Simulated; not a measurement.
# Which axis? Three views of BaGd₂NiO₅

BaGd₂NiO₅ in the orthorhombic space group Imm2, a = 3.734 Å, b = 5.704 Å and c = 11.248 Å. Cell and atoms were relaxed with PBEsol with D3(BJ) dispersion.

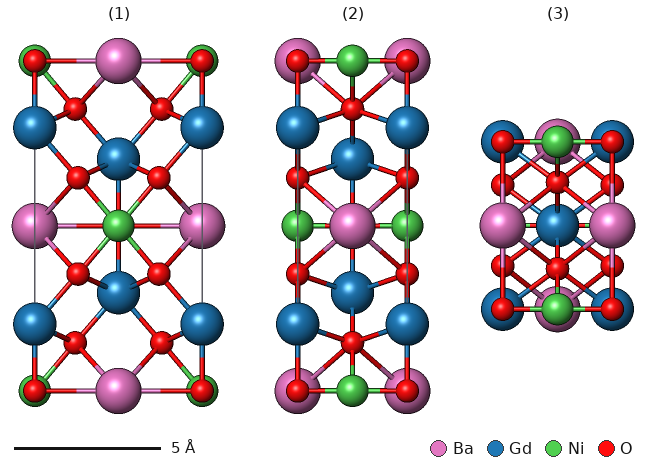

**Panel (1) looks down which axis?** Down a: its outline is spanned by b and c (5.70 by 11.25 Å), which the scale bar confirms.

**Panel (2) looks down which axis?** Down b: its outline is spanned by a and c (3.73 by 11.25 Å), which the scale bar confirms.

**Panel (3) looks down which axis?** Down c: its outline is spanned by a and b (3.73 by 5.70 Å), which the scale bar confirms.

Atoms that lie behind one another merge in such a view: the 43 balls drawn show at 23 places down a, 21 places down b and 15 places down c.

Cost of the run (cell relaxation, PBEsol+D3(BJ), spin-polarised, BaGd2NiO5, 9 atoms, k-mesh 8×8×8, cutoff 420 eV): 7.6 min of wall time on 8 threads of Arm Neoverse V2, shared host.
